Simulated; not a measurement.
# Li vacancy in LiNbF₆: how the atoms around it move

A Li vacancy in LiNbF₆, a crystal with space group R3̄: charge state −1, in a supercell of 63 atoms. The atoms were relaxed with PBEsol.

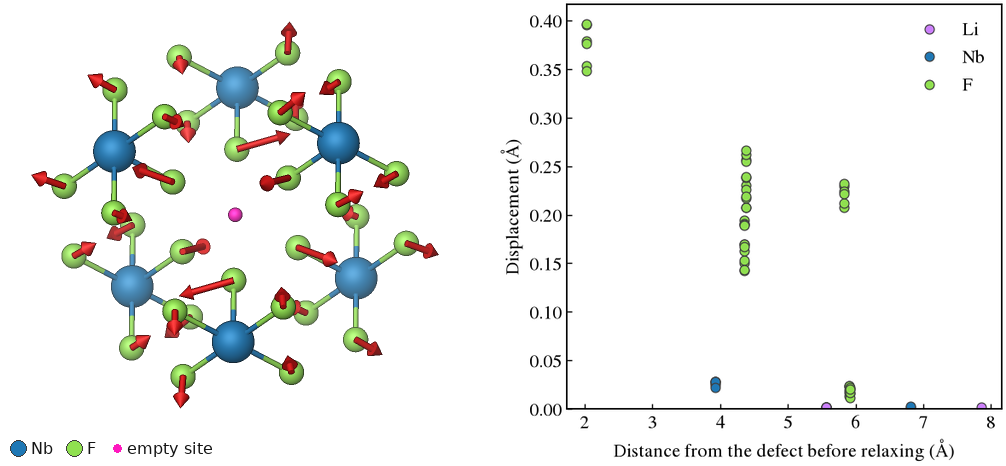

Left: the surroundings of the defect before relaxing, with arrows 4 times as long as the displacements. Right: how far each atom moves.

The nearest neighbours of the empty site are six F. Their distance from it grows from 2.03 to 2.15 Å on average. Most of their motion is sideways. The largest displacement is 0.40 Å; beyond 5.6 Å, half the shortest distance between a defect and its periodic image, no atom moves by more than 0.24 Å.

Run time: 3.1 min on 4 threads of Arm Neoverse V1, shared host (relaxation of atoms, PBEsol, Li7Nb8F48, 63 atoms, charge -1, k-mesh 1×1×1, cutoff 420 eV).
